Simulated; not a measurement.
# Atomic motion in the optical modes of Mg₂Sn

Mg₂Sn in the cubic space group Fm3̄m. The arrows show how the atoms move in two of the vibrations at the zone centre; half a period later all arrows turn round. Modes computed with LDA by linear response (a plane-wave cutoff of 420 eV and 14 × 14 × 14 k-points), at the computed lattice constants.

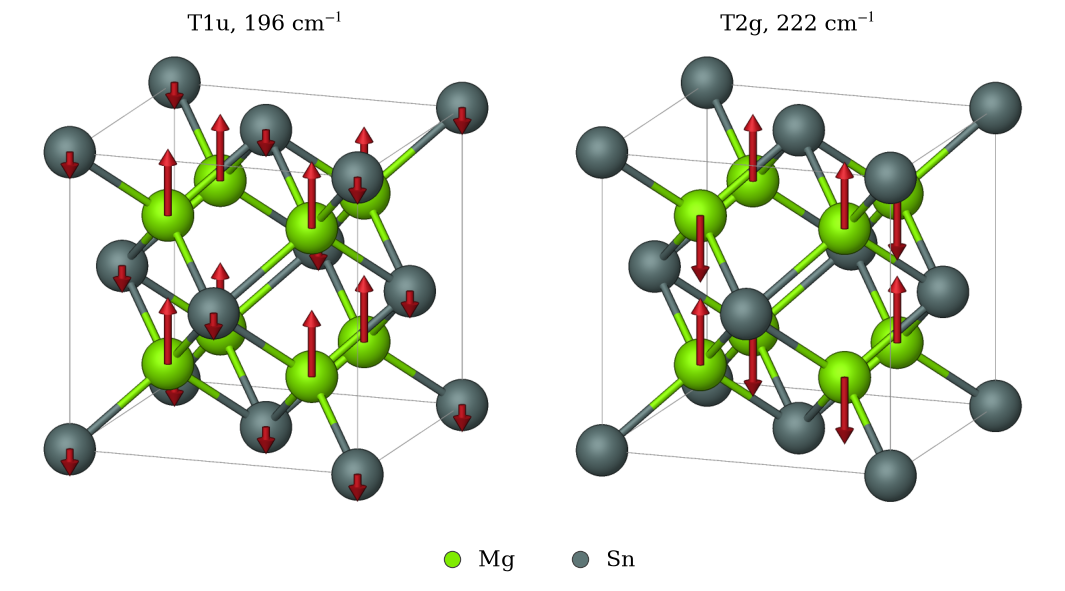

The T1u mode at 196 cm⁻¹ is threefold, so the motion can also point elsewhere; in it Mg has 71 % of the kinetic energy. The T2g mode at 222 cm⁻¹ is threefold, so the motion can also point elsewhere; in it only Mg atoms move.

Measured cost: 29 s on 4 threads of Arm Neoverse V1, shared host (DFPT phonons, LDA, Mg2Sn, 3 atoms, k-mesh 14×14×14, cutoff 420 eV).
